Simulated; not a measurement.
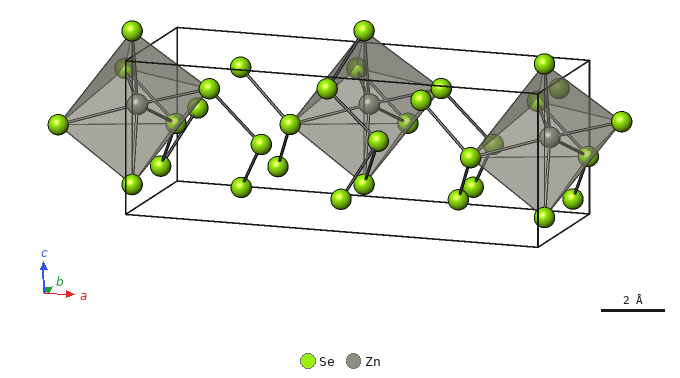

*The input geometry (polyhedral view of the cell 2 times as large as that of the calculation, set on its symmetry axes, seen slightly off an axis; polyhedra are completed across the faces of the cell).*

# Single-point calculation, with input and output: ZnSe$_{12}$

- system: ZnSe$_{12}$ (C2, 13 atoms in the cell)
- method: DFT, PBE, dispersion d3bj, plane waves, PAW, no spin polarisation

The structure derives from an entry of the Crystallography Open Database.

Input
```yaml
crystal:
  lattice:
    - [9.3016260777, -1.0e-10, 0.0]
    - [-4.6508130388, 6.7575503032, 0.1971645193]
    - [0.0, 0.1435788149, 4.9787179531]
  atoms:
    - { symbol: Se, position: [0.1267313136, 0.0, 0.1666666667] }
    - { symbol: Se, position: [0.1125557311, 0.5264922006, 0.1501404192] }
    - { symbol: Se, position: [0.6795025706, 0.0, 0.1666666667] }
    - { symbol: Se, position: [0.5860635305, 0.4735077994, 0.1831929142] }
    - { symbol: Se, position: [-0.0325464122, 0.1238115156, 0.8241097305] }
    - { symbol: Se, position: [-0.0241788865, 0.6335476688, 0.8230423923] }
    - { symbol: Se, position: [0.5446380277, 0.1235562475, 0.8330116576] }
    - { symbol: Se, position: [0.4886032826, 0.612676656, 0.8519272852] }
    - { symbol: Se, position: [0.3422734447, 0.3664523312, 0.510290941] }
    - { symbol: Se, position: [0.4210817802, 0.8764437525, 0.5003216757] }
    - { symbol: Se, position: [0.8759266265, 0.387323344, 0.4814060481] }
    - { symbol: Se, position: [0.8436420723, 0.8761884844, 0.5092236028] }
    - { symbol: Zn, position: [0.2301513633, 0.0, 0.6666666667] }
basis:
  ecutwfc: 420
kpoints:
  mp_grid: { grid: [6, 6, 6] }
hamiltonian:
  xc: pbe
  dispersion: d3bj
scf:
  occupations: { method: gaussian, width: 0.1 }
  mixing: { algorithm: msr1, beta: 0.5, ndim: 4 }
  eigensolver: { kind: davidson }
output:
  forces: true
  eigenvalues: true
  stress: true
```

Hardware: 2 threads of Intel Xeon (Granite Rapids), 16 GiB of memory available, shared host.

Command:
```bash
dft run input.yaml --threads 2 --pin off --max-ram 5120MiB --backend cpu --events-out ev --progress --plain --runs-dir out
```

The program's output
```
Engine: dft, x86_64-unknown-linux-gnu
Pseudopotentials: kind: paw
Pseudopotential: Se, paw, valence charge 16, recommended cutoff 420 eV (normal), Se.paw
Pseudopotential: Zn, paw, valence charge 12, recommended cutoff 420 eV (normal), Zn.paw
Functional definition: PBE
  parameter kappa = 0.804
  parameter beta = 0.06672455060314922
  exchange = pbe_x(kappa = kappa, mu = beta*pi^2/3)
  correlation = pbe_c(beta = beta)
Crystal: 13 atoms, lattice volume = 312.680 Å³
Basis set: ecut = 420 eV, 6141 PW (Γ), exchange–correlation on 128×120×72 points (8 copies of the dense FFT grid, shifted against one another)
Bands: 123, of which v1, the nominal top of the filled ones, is band 102 counted from 1 (101 counted from 0)
Symmetry: 2 space group operations
Space group: C2 (ITA 5), of the structure as read, at distance tolerance 6.8e-5 Å
k-points: 68 of 216 (time reversal used)
Non-local potential: Se, projectors of the file, l = 0: 2, l = 1: 2, l = 2: 3, l = 3: 1
Non-local potential: Zn, projectors of the file, l = 0: 2, l = 1: 2, l = 2: 3, l = 3: 1
PAW form: soft (Blöchl's): semilocal exchange-correlation on the pseudo side does not see the compensation charge
PAW one-centre angular grid: Se, 590 points (default); XC on 64 Gauss nodes
PAW one-centre angular grid: Zn, 590 points (default); XC on 64 Gauss nodes
Initial density: superposition of atomic densities (neutral atoms: chi_scale 0, normalization atom), corrected by the library's trained network
Initial wavefunctions: pseudopotential atomic-orbital guess
Functional: x = pbe(κ = 0.804, μ = 0.2195149727645171), c = pbe(β = 0.06672455060314922)
SCF iter   1: F=—  HF=-68951.220234 eV  |F-HF|=—  |Δ(HF+E_count)|=         —  Δρ=3.40e-3  dr2=1.16e-1  ethr=1.77e-3  ⟨swp⟩=8.1  Hψ=40437  notcnv=0  reapply=60
preconditioner: auto → LDOS  [metal: Δε(μ)=0.027 eV  Ē_g=10.320 eV  σ=0.100 eV  W_gap=0.15  n_scr=82 (ndim 4)  ℏωp=19.2 eV  f_vac=0.051  D(μ)=4.88/eV (n_scr^D=30)  β=0.5 kept]
SCF iter   2: F=—  HF=-68951.207958 eV  |F-HF|=—  |Δ(HF+E_count)|=   1.23e-2  Δρ=1.76e-3  dr2=3.10e-2  ethr=5.67e-5  ⟨swp⟩=2.0  Hψ=15366  notcnv=0  defer=2
iter 3 solved again at ethr=8.33e-7 eV; its pass at ethr=1.52e-5 eV (dr2=1.70e-3 eV) is discarded
SCF iter   3: F=—  HF=-68951.205151 eV  |F-HF|=—  |Δ(HF+E_count)|=   2.81e-3  Δρ=4.28e-4  dr2=1.65e-3  ethr=8.33e-7  ⟨swp⟩=3.0  Hψ=32678  notcnv=0  defer=1
SCF iter   4: F=—  HF=-68951.204960 eV  |F-HF|=—  |Δ(HF+E_count)|=   1.91e-4  Δρ=2.19e-4  dr2=1.38e-4  ethr=8.09e-7  ⟨swp⟩=4.1  Hψ=16666  notcnv=0  defer=3
SCF iter   5: F=—  HF=-68951.205080 eV  |F-HF|=—  |Δ(HF+E_count)|=   1.20e-4  Δρ=1.27e-4  dr2=4.09e-5  ethr=6.75e-8  ⟨swp⟩=4.0  Hψ=18488  notcnv=0
SCF iter   6: F=—  HF=-68951.205065 eV  |F-HF|=—  |Δ(HF+E_count)|=   1.46e-5  Δρ=3.83e-5  dr2=3.48e-6  ethr=2.01e-8  ⟨swp⟩=4.0  Hψ=17241  notcnv=0
SCF iter   7: F=—  HF=-68951.205066 eV  |F-HF|=—  |Δ(HF+E_count)|=   5.94e-7  Δρ=1.08e-5  dr2=5.13e-7  ethr=1.70e-9  ⟨swp⟩=4.0  Hψ=19960  notcnv=0
SCF iter   8: F=—  HF=-68951.205066 eV  |F-HF|=—  |Δ(HF+E_count)|=   1.14e-7  Δρ=4.21e-6  dr2=1.13e-7  ethr=2.51e-10  ⟨swp⟩=3.0  Hψ=16875  notcnv=0
SCF iter   9: F=-68951.205066 eV  HF=-68951.205066 eV  |F-HF|=1.27e-8  |Δ(HF+E_count)|=   7.83e-9  Δρ=1.45e-6  dr2=1.57e-8  ethr=5.56e-11  ⟨swp⟩=3.5  Hψ=16657  notcnv=0
SCF 1 converged in 9 iterations: F = -68951.205066 eV  dr2 = 1.57e-8
  Residual-converged pass: ⟨swp⟩=3.0  Hψ=19428  notcnv=0  max |occ|·‖R‖ = 5.6e-6 eV (tolerance 6.7e-6 eV)  dr2=1.58e-8  dr2_onsite=1.19e-9  max |Δocc| = 1.9e-8
  greatest PAW one-centre occupation: 1.000 electrons in one spin orbital (limit 2), on the Se atom at site 2 (counted from 0), in its partial waves of l = 2
SCF converged after 9 iterations
Free energy (F): -68951.205066 eV
Harris-Foulkes:  -68951.205066 eV  (|F-HF|=1.27e-8)
Internal energy: -68951.181607 eV  (E = F + TS)
E sigma→0 (E₀):  -68951.193336 eV
Entropy (-TS):   -0.023459 eV (-1.805 meV/atom)
Fermi energy:    8.685619 eV
--- Per-component energies (eV) ---
  E_band       = -4624.202707
  E_kinetic    = 1537.989112
  E_local      = -30802.103441  (includes V_loc(G=0)·N_el)
  E_nonlocal   = -6517.507589
  E_hartree    = 15083.810076
  E_xc         = -1381.241277
  E_vxc        = -1221.294854  (∫ρ·V_xc dr)
  E_paw        = -24772.790576  (= ΣΔE_a)
  E_vpaw       = 2211.102129  (= ΣTr[D̂ρ^β])
  E_aug_tail   = -0.007485  (compensation charges beyond the density's cutoff)
  E_ewald      = -22094.751838
  E_disp       = -4.578589  (pairwise vdW)
  E_smearing   = -0.023459  (= −TS)
  E_closure    = -0.000000  (closes the sum)
  Σ components = -68951.205066   (vs F -68951.205066, Δ=0.00e0)
--- Forces (eV/Å), atoms counted from 1 ---
  atom   1  Se    -0.02078340     0.00000000    -0.00000000
  atom   2  Se    -0.00077755     0.00423977     0.00451363
  atom   3  Se    -0.00206810     0.00000000    -0.00000000
  atom   4  Se    -0.00077755    -0.00423977    -0.00451363
  atom   5  Se     0.01730299     0.01540526     0.02358721
  atom   6  Se    -0.00201314     0.01175795    -0.00781809
  atom   7  Se     0.00689784    -0.00952953    -0.01706197
  atom   8  Se    -0.00434819     0.00471740    -0.00207042
  atom   9  Se    -0.00201314    -0.01175795     0.00781809
  atom  10  Se     0.00689784     0.00952953     0.01706197
  atom  11  Se    -0.00434819    -0.00471740     0.00207042
  atom  12  Se     0.01730299    -0.01540526    -0.02358721
  atom  13  Zn    -0.01123507     0.00000000    -0.00000000
  max |Σ_I F_I| component: 3.73e-5 eV/Å
--- Stress (GPa, compression-positive) ---
       -0.010456       0.000000       0.000000
        0.000000       0.051341       0.044216
        0.000000       0.044216      -0.081717
  P = ⅓ Tr σ = -0.0136 GPa (-0.136 kbar)
--- Band table (eV; the first three rows and the last of 68) ---
  k-point 0: bands = ["-40.2144", "-40.2144", "-40.2078", "-40.2078", "-40.1286", "-40.1286", "-40.1268", "-40.1263", "-40.1214", "-40.1214", "-40.0521", "-40.0520", "-40.0340", "-40.0234", "-40.0233", "-39.9850", "-39.9811", "-39.9810", "-39.9744", "-39.9741", "-39.9604", "-39.9603", "-39.9562", "-39.9412", "-39.9384", "-39.9281", "-39.9207", "-39.9200", "-39.9199", "-39.9197", "-39.9196", "-39.9188", "-39.9127", "-39.9124", "-39.9115", "-39.9113", "-39.8696", "-39.8692", "-39.8633", "-39.8448", "-39.8440", "-39.8378", "-39.8365", "-39.8353", "-39.8298", "-39.7576", "-39.7568", "-39.7424", "-39.7392", "-39.7392", "-39.7370", "-39.7094", "-39.7094", "-39.6593", "-39.6592", "-39.3349", "-39.3315", "-39.2320", "-39.2000", "-39.1754", "-7.5074", "-6.8835", "-6.5593", "-6.3483", "-4.6967", "-4.2606", "-4.1367", "-3.8623", "-3.6330", "-3.4135", "-3.3260", "-3.1070", "1.3364", "1.3487", "1.3878", "1.4439", "1.5029", "2.7764", "2.8620", "2.9939", "3.3200", "3.4538", "3.7834", "3.9554", "4.3014", "4.3441", "4.5542", "4.6743", "4.7432", "4.8096", "4.8634", "5.2717", "6.0193", "6.3249", "6.4872", "6.7287", "6.9077", "6.9949", "7.3085", "7.4216", "7.5803", "8.3195", "8.6397", "9.4178", "9.5106", "9.5604", "9.7170", "9.9672", "10.0388", "10.3429", "10.9348", "11.5628", "11.7845", "12.1694", "12.9323", "13.1417", "13.7296", "14.2206", "14.2208", "15.1581", "15.4412", "15.7837", "15.9310"]
  k-point 1: bands = ["-40.2145", "-40.2145", "-40.2078", "-40.2078", "-40.1285", "-40.1285", "-40.1269", "-40.1262", "-40.1213", "-40.1213", "-40.0520", "-40.0520", "-40.0339", "-40.0234", "-40.0233", "-39.9850", "-39.9815", "-39.9813", "-39.9741", "-39.9741", "-39.9604", "-39.9603", "-39.9562", "-39.9416", "-39.9374", "-39.9288", "-39.9209", "-39.9199", "-39.9197", "-39.9197", "-39.9195", "-39.9184", "-39.9134", "-39.9124", "-39.9115", "-39.9113", "-39.8696", "-39.8692", "-39.8630", "-39.8448", "-39.8440", "-39.8379", "-39.8366", "-39.8353", "-39.8298", "-39.7576", "-39.7568", "-39.7424", "-39.7392", "-39.7392", "-39.7371", "-39.7094", "-39.7094", "-39.6593", "-39.6592", "-39.3349", "-39.3315", "-39.2320", "-39.2000", "-39.1754", "-7.3834", "-6.7740", "-6.4597", "-6.2800", "-4.8525", "-4.6714", "-4.5617", "-4.2864", "-3.4652", "-3.3130", "-3.1073", "-2.5616", "1.3249", "1.3405", "1.3858", "1.4410", "1.4933", "2.4091", "2.9125", "2.9171", "3.0615", "3.3083", "3.6008", "3.8696", "4.1750", "4.3236", "4.4395", "4.6871", "5.0563", "5.4363", "5.4691", "5.6511", "6.0280", "6.3880", "6.5223", "6.6094", "6.7589", "6.9083", "7.0755", "7.2721", "7.4271", "8.2351", "8.9425", "9.3391", "9.6991", "9.7544", "9.8445", "10.0656", "10.1911", "10.4009", "11.1371", "11.3604", "11.5775", "11.8560", "13.1695", "13.5004", "13.8432", "14.3359", "14.5417", "15.2587", "15.4545", "15.8459", "15.8507"]
  k-point 2: bands = ["-40.2148", "-40.2148", "-40.2078", "-40.2078", "-40.1282", "-40.1282", "-40.1270", "-40.1262", "-40.1209", "-40.1209", "-40.0520", "-40.0520", "-40.0339", "-40.0234", "-40.0234", "-39.9850", "-39.9822", "-39.9820", "-39.9741", "-39.9735", "-39.9604", "-39.9603", "-39.9561", "-39.9420", "-39.9353", "-39.9304", "-39.9213", "-39.9198", "-39.9197", "-39.9194", "-39.9192", "-39.9179", "-39.9148", "-39.9123", "-39.9114", "-39.9113", "-39.8696", "-39.8692", "-39.8625", "-39.8448", "-39.8439", "-39.8380", "-39.8366", "-39.8352", "-39.8298", "-39.7575", "-39.7569", "-39.7423", "-39.7392", "-39.7392", "-39.7372", "-39.7094", "-39.7094", "-39.6593", "-39.6592", "-39.3349", "-39.3315", "-39.2320", "-39.2000", "-39.1754", "-7.0216", "-6.4585", "-6.1851", "-6.1175", "-5.5497", "-5.3256", "-5.1340", "-4.5511", "-3.3425", "-3.1339", "-2.9640", "-1.8585", "1.2886", "1.3368", "1.3786", "1.4004", "1.4796", "1.7988", "2.4619", "2.5901", "3.2539", "3.4188", "3.7176", "3.8953", "3.9867", "4.3079", "4.5089", "4.6732", "5.2100", "5.4366", "5.7527", "5.9867", "6.1803", "6.3893", "6.5210", "6.6672", "6.9135", "7.0745", "7.1993", "7.4355", "7.5778", "8.2660", "8.8344", "9.4008", "9.6283", "9.8084", "10.0006", "10.3459", "10.6726", "10.8128", "10.8600", "11.1290", "11.1699", "11.8916", "13.5808", "13.8627", "14.3003", "14.6130", "14.8461", "15.0086", "15.3287", "15.8588", "16.1625"]
  k-point 67: bands = ["-40.2145", "-40.2145", "-40.2078", "-40.2078", "-40.1285", "-40.1285", "-40.1269", "-40.1262", "-40.1213", "-40.1213", "-40.0520", "-40.0520", "-40.0339", "-40.0234", "-40.0233", "-39.9850", "-39.9814", "-39.9814", "-39.9741", "-39.9741", "-39.9603", "-39.9603", "-39.9562", "-39.9416", "-39.9374", "-39.9288", "-39.9209", "-39.9198", "-39.9198", "-39.9196", "-39.9196", "-39.9184", "-39.9134", "-39.9124", "-39.9114", "-39.9114", "-39.8695", "-39.8693", "-39.8630", "-39.8448", "-39.8440", "-39.8379", "-39.8366", "-39.8353", "-39.8298", "-39.7576", "-39.7568", "-39.7424", "-39.7392", "-39.7392", "-39.7371", "-39.7094", "-39.7094", "-39.6592", "-39.6592", "-39.3349", "-39.3315", "-39.2320", "-39.2000", "-39.1754", "-7.1971", "-6.9254", "-6.6487", "-6.2597", "-4.7300", "-4.6416", "-4.5418", "-4.2049", "-3.5483", "-3.2219", "-3.0331", "-2.7561", "1.3044", "1.3258", "1.3791", "1.4424", "1.4962", "2.3846", "2.8224", "3.0948", "3.2456", "3.3814", "3.5753", "3.8221", "3.9975", "4.3711", "4.5067", "4.7049", "4.7593", "5.0223", "5.3201", "5.7892", "6.0184", "6.2491", "6.3638", "6.5214", "6.9059", "7.1438", "7.2342", "7.4562", "7.6037", "8.5573", "8.8360", "9.5561", "9.6915", "9.8137", "9.9859", "10.2560", "10.4152", "10.7707", "10.9017", "11.0320", "11.3630", "11.6752", "13.1359", "13.5636", "13.7464", "14.0162", "14.6575", "14.8743", "15.2956", "15.5040", "15.7910"]
```

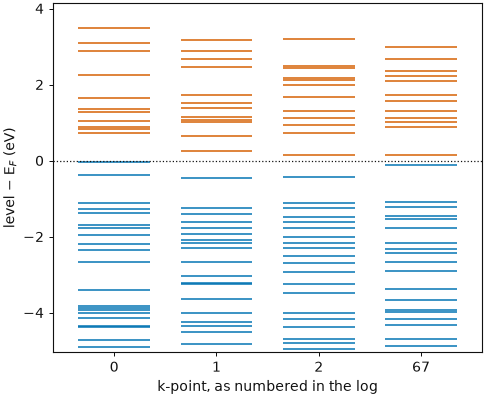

*Kohn–Sham levels near the Fermi level (dotted) at the few k-points that the log prints; levels within 0.02 eV of each other stand side by side.*

The system is metallic on the full mesh.

Summary

| quantity | value |
| --- | --- |
| outcome | converged |
| space group (tolerance 0.01 Å) | C2 (5) |
| electrons treated | 204 |
| free energy | −68951.2051 eV |
| Fermi energy | 8.686 eV |
| gap on the k-point mesh | none (metallic) |
| pressure | −0.01 GPa |
| largest force (length of the vector) | 0.033 eV/Å |
| wall time | 2.2 min (CPU time 4.3 min) |
| peak memory | 1.7 GiB |

Notes

Settings chosen away from the usual ones: scf.mixing.algorithm set to msr1; scf.mixing.beta set to 0.5; scf.mixing.ndim set to 4; scf.eigensolver.kind set to davidson.
